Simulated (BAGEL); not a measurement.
# SF4 (sulfur tetrafluoride) at HF/3-21G (density fitting with qzvpp-jkfit)

What is the energy change on altering one bond length of SF4 (sulfur tetrafluoride) at HF/3-21G (density fitting with qzvpp-jkfit)? 

The calculation is run with BAGEL 1.2.2.

8 further runs of the same task are left out: 8 set aside as unsound or not needed.

**Experimental background.**

NIST CCCBDB quotes, for the gas: dipole moment 0.63 D.

The results are compared with them further down.

**1. The molecule**

SF4: 5 atoms, total charge 0, spin state singlet. As SMILES, `FS(F)(F)F`. The coordinates come from a PBE0-D4/def2-TZVP relaxation.

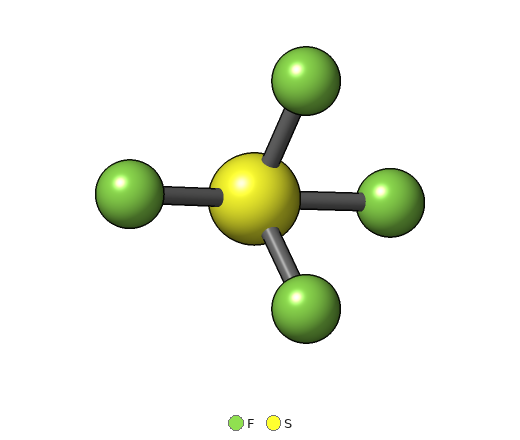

The structure, seen from a chosen angle (fluorine green, sulfur yellow).

**2. A single-point energy at HF/3-21G (density fitting with qzvpp-jkfit)**

Input file input.json:

```json
{ "bagel" : [

{
  "title" : "molecule",
  "basis" : "3-21g",
  "df_basis" : "qzvpp-jkfit",
  "angstrom" : true,
  "geometry" : [
    { "atom" : "F", "xyz" : [      -0.561200,      -0.228000,       1.172800 ] },
    { "atom" : "S", "xyz" : [       0.064000,      -0.357400,      -0.243000 ] },
    { "atom" : "F", "xyz" : [       1.536700,      -0.462000,       0.491400 ] },
    { "atom" : "F", "xyz" : [      -1.440100,      -0.077300,      -0.858200 ] },
    { "atom" : "F", "xyz" : [       0.400600,       1.124600,      -0.563100 ] }
  ]
},

{ "title" : "hf" },

{ "title" : "print", "file" : "orbitals.molden", "orbitals" : true }

]}
```

Command:

```sh
BAGEL_NUM_THREADS=1 BAGEL input.json > input.out
```

Log:

```text
* using 1 threads per process

  ===============================================================
  ===============================================================

  *** Geometry ***

  { "atom" : "F", "xyz" : [     -1.060514,     -0.430858,      2.216271 ] },
  { "atom" : "S", "xyz" : [      0.120942,     -0.675388,     -0.459203 ] },
  { "atom" : "F", "xyz" : [      2.903942,     -0.873053,      0.928611 ] },
  { "atom" : "F", "xyz" : [     -2.721395,     -0.146076,     -1.621763 ] },
  { "atom" : "F", "xyz" : [      0.757024,      2.125186,     -1.064105 ] },

  Number of auxiliary basis functions:      436

  Since a DF basis is specified, we compute 2- and 3-index integrals:
    o Being stored without compression. Storage requirement is 0.008 GB

  Number of basis functions:       49
  Number of electrons      :       52

    * METHOD: MOLECULE                             0.14

  *** RHF ***

  === Nuclear Repulsion ===
   298.7190389404

      * DIIS with orbital gradients will be used.

  === RHF iteration (3-21g) ===
      0       -790.67895165          0.03435206           0.04
      1       -790.88662561          0.02033275           0.04
      2       -790.96365929          0.00141763           0.04
      3       -790.96524388          0.00039533           0.04
      4       -790.96539423          0.00013063           0.04
      5       -790.96540376          0.00003979           0.04
      6       -790.96540477          0.00000739           0.04
      7       -790.96540481          0.00000256           0.04
      8       -790.96540481          0.00000119           0.04
      9       -790.96540481          0.00000028           0.04
     10       -790.96540481          0.00000007           0.04
     11       -790.96540481          0.00000002           0.04
     12       -790.96540481          0.00000001           0.04
    * SCF iteration converged.

    * Permanent dipole moment:
           (   -0.090974,     0.507513,     0.344939) a.u.

    * METHOD: HF                                   0.57

    * METHOD: PRINT                                0.01

  ===============================================================
```

It took 1.1 s on 1 thread of Intel Xeon Platinum 8488C (Sapphire Rapids), shared host.

**3. The distorted shape, same level**

Input file calc.json:

```json
{ "bagel": [

{
  "title": "molecule",
  "basis": "3-21g",
  "df_basis": "qzvpp-jkfit",
  "angstrom": "true",
  "geometry": [
    { "atom": "F", "xyz": [   -0.611700,   -0.450345,    1.220825 ] },
    { "atom": "S", "xyz": [    0.013500,   -0.579745,   -0.194975 ] },
    { "atom": "F", "xyz": [    1.486200,   -0.684345,    0.539425 ] },
    { "atom": "F", "xyz": [   -1.490600,   -0.299645,   -0.810175 ] },
    { "atom": "F", "xyz": [    0.400600,    1.124600,   -0.563100 ] }
  ]
},
{
  "title": "hf"
},
{
  "title": "print",
  "file": "orbitals.molden",
  "orbitals": "true"
}

]}
```

Command:

```sh
BAGEL_NUM_THREADS=1 BAGEL calc.json > calc.out
```

Log:

```text
* using 1 threads per process

  ===============================================================
  ===============================================================

  *** Geometry ***

  { "atom" : "F", "xyz" : [     -1.155945,     -0.851029,      2.307025 ] },
  { "atom" : "S", "xyz" : [      0.025511,     -1.095559,     -0.368449 ] },
  { "atom" : "F", "xyz" : [      2.808511,     -1.293225,      1.019366 ] },
  { "atom" : "F", "xyz" : [     -2.816826,     -0.566247,     -1.531009 ] },
  { "atom" : "F", "xyz" : [      0.757024,      2.125186,     -1.064105 ] },

  Number of auxiliary basis functions:      436

  Since a DF basis is specified, we compute 2- and 3-index integrals:
    o Being stored without compression. Storage requirement is 0.008 GB

  Number of basis functions:       49
  Number of electrons      :       52

    * METHOD: MOLECULE                             0.12

  *** RHF ***

  === Nuclear Repulsion ===
   288.4104272327

      * DIIS with orbital gradients will be used.

  === RHF iteration (3-21g) ===
      0       -790.61766107          0.03674520           0.05
      1       -790.83502312          0.02401262           0.05
      2       -790.94683872          0.00196348           0.05
      3       -790.94939396          0.00108702           0.04
      4       -790.95006152          0.00026397           0.04
      5       -790.95015299          0.00005862           0.04
      6       -790.95015783          0.00002450           0.04
      7       -790.95015827          0.00001228           0.04
      8       -790.95015839          0.00000453           0.04
      9       -790.95015841          0.00000205           0.04
     10       -790.95015841          0.00000085           0.04
     11       -790.95015841          0.00000039           0.04
     12       -790.95015841          0.00000020           0.04
     13       -790.95015841          0.00000008           0.03
     14       -790.95015841          0.00000004           0.04
     15       -790.95015841          0.00000002           0.03
     16       -790.95015841          0.00000001           0.03
    * SCF iteration converged.

    * Permanent dipole moment:
           (   -0.025297,     0.711837,     0.258329) a.u.

    * METHOD: HF                                   0.75

    * METHOD: PRINT                                0.01

  ===============================================================
```

Wall time 1.1 s (1 thread of Intel Xeon Platinum 8488C (Sapphire Rapids), shared host).

**4. What came out**

Level: HF/3-21G (density fitting with qzvpp-jkfit).

| quantity | value |
| --- | --- |
| first shape: total energy | -790.96540 Eh |
| first shape: dipole moment | 1.58 D |
| first shape: HOMO energy | -13.25 eV |
| first shape: LUMO energy | 2.44 eV |
| first shape: HOMO–LUMO gap | 15.69 eV |
| distorted shape: total energy | -790.95016 Eh |
| distorted shape: dipole moment | 1.93 D |
| distorted shape: HOMO energy | -13.47 eV |
| distorted shape: LUMO energy | 0.77 eV |
| distorted shape: HOMO–LUMO gap | 14.24 eV |
| energy change with the S2–F5 bond stretched from 1.553 to 1.786 Å | 0.415 eV |

In words: With the S2–F5 bond stretched from 1.553 to 1.786 Å the energy rises by 0.41 eV (40.0 kJ/mol). The first shape isn't relaxed at this level, so the change isn't measured from a minimum. Experiment gives 0.63 D for the dipole moment (NIST CCCBDB), so the computed value is 0.95 D (150 %) too high.
